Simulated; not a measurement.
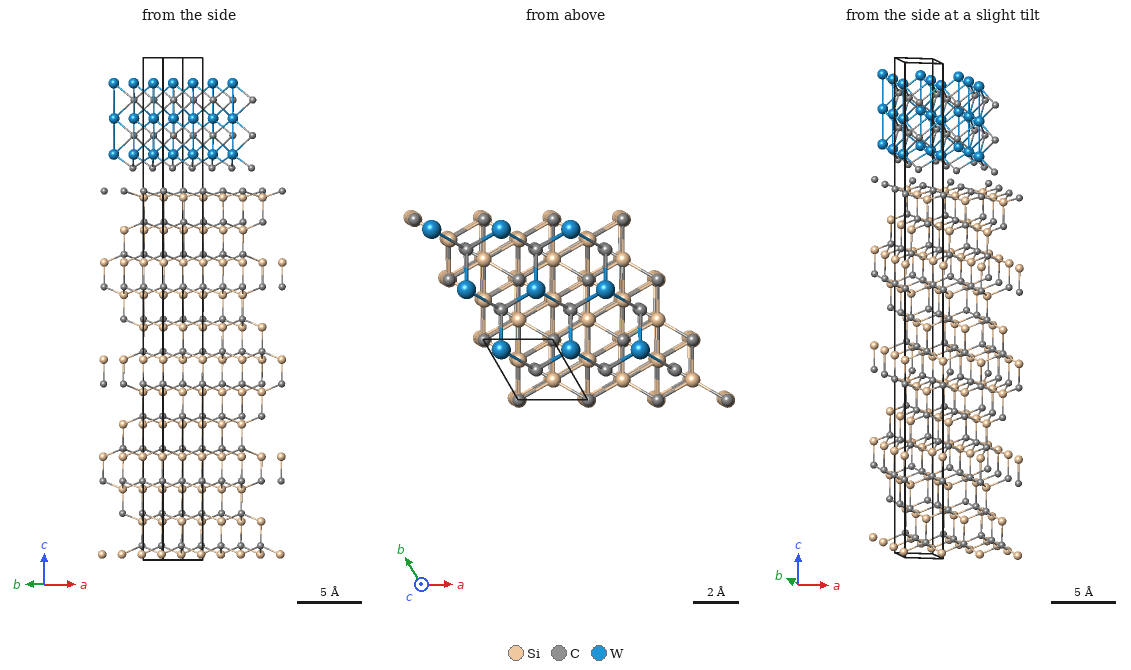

A ball-and-stick picture of a periodic stack of two materials, seen from the side, from above and from the side at a slight tilt; the box is the simulation cell in a reduced setting, and 3×3 cells are drawn in the plane (a layer on the cell's face shows at both ends).

**Name the layers and the planes on which they meet.**

SiC (0 0 1) (P6_3mc, 24 atoms) and WC (0 0 1) (P-6m2, 6 atoms).

**Give the in-plane cell and the period of the stack.**

The in-plane vectors are 3.10 and 3.10 Å long, those of SiC, to which WC is strained; the stack repeats after 39.3 Å.

The atoms and the stacking vector were relaxed with the program, DFT PBE, scalar-relativistic, plane waves, PAW, the in-plane cell held. The two parents, named as they started, are listed structures, not always the stable forms, and thin layers can change their stacking on relaxation.

Cost: the PBE cell relaxation behind this (30 atoms in its input) took 1.8 min (wall time) on 8 threads of AMD EPYC 9R45 (Zen 5), with a peak memory of 2.5 GiB. The host was shared with other jobs. The program was a development build.
